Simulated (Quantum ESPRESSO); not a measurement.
## CeAg: energy over the lowest against total spin moment, fitted and tested on a withheld row

System: CeAg, 1 Ce and 1 Ag in the cell, space group Pm-3m. Cell as run: a = 3.780, b = 3.780, c = 3.780 Å, angles 90.0, 90.0, 90.0°, 2 atoms. From the study “CeAg: energy against a fixed spin moment”.

Method: PBE; plane waves with SSSP 1.3 efficiency PBE potentials (Quantum ESPRESSO 7.5). Settings shared by all rows: cutoff 816.34 eV, 8×8×8 k-mesh, fermi-dirac occupations, smearing width 0.1 eV. Known weakness: open f shell state may not be lowest. The cell holds one seeded atom, so opposed orders, which may lie lower, cannot form in it. Open 4f shells have many stationary orbital fillings, so the state need not be the lowest, and spin-only moments miss the orbital part. Without a U the 4f states are treated as itinerant, which they seldom are.

Computed values, one withheld:

| total spin moment (μB a cell) | energy over the lowest (meV a cell) |
| --- | --- |
| 0 | 52.10 |
| 0.224 | 47.62 |
| 0.448 | 36.10 |
| 0.671 | 21.66 |
| 0.895 | 8.28 |
| 1.119 | 0.53 |
| 1.1901 | 0.00 |
| 1.343 | 2.56 |
| 1.566 | ? |
| 1.79 | 39.27 |

What energy over the lowest should the row at total spin moment = 1.566 μB a cell hold? Fit a suitable law to the other rows.

**Law.** Time reversal makes the energy at fixed moment even in the moment, so it is expanded as a Landau series in M². In symbols, E = c0 + c2 M² + c4 M⁴ + c6 M⁶, with energy over the lowest in meV a cell.

**Fit.** Least squares on 9 rows gives c0 = 51.6843, c2 = -82.8203, c4 = 38.9829 and c6 = -4.4775.

| total spin moment (μB a cell) | computed | fit | computed − fit |
| --- | --- | --- | --- |
| 0 | 52.10 | 51.684 | 0.416 |
| 0.224 | 47.62 | 47.626 | -0.006 |
| 0.448 | 36.10 | 36.596 | -0.496 |
| 0.671 | 21.66 | 21.889 | -0.229 |
| 0.895 | 8.28 | 8.055 | 0.225 |
| 1.119 | 0.53 | 0.311 | 0.219 |
| 1.1901 | 0.00 | -0.138 | 0.138 |
| 1.343 | 2.56 | 2.851 | -0.291 |
| 1.79 | 39.27 | 39.245 | 0.025 |

The fit has a minimum at M = 1.18 μB a cell. Its quadratic term is negative, which makes M = 0 a maximum of the fitted curve.

**Prediction.** At total spin moment = 1.566 μB a cell the law predicts 16.988 meV a cell. The computed value is 15.41 meV a cell, 1.578 below the prediction (9.3 % of it). The row lies between fitted rows, so this is an interpolation. The miss is 5.8 times the rms residual of the fit, 0.274.

So the prediction fails: the law follows the fitted rows but not this one.

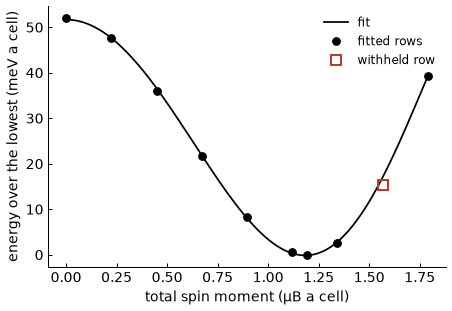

The rows, the fitted law and the withheld row.

Measured cost of this study's runs, whether or not they are used above (Quantum ESPRESSO's pw.x, SCF, PBE, spin-polarised, CeAg, 2 atoms, k-mesh 8×8×8, cutoff 816.3 eV): 10 runs, 95 s to 1.9 min each, on 2 MPI ranks of Arm Neoverse V1, shared host.

[Hosts, paths, dates, database ids (printed as entryN), source tags and the programs' standing remarks are cut or masked in the printed files.]

[Where a cell is said to come from a database of computed structures, the database is the Materials Project.]
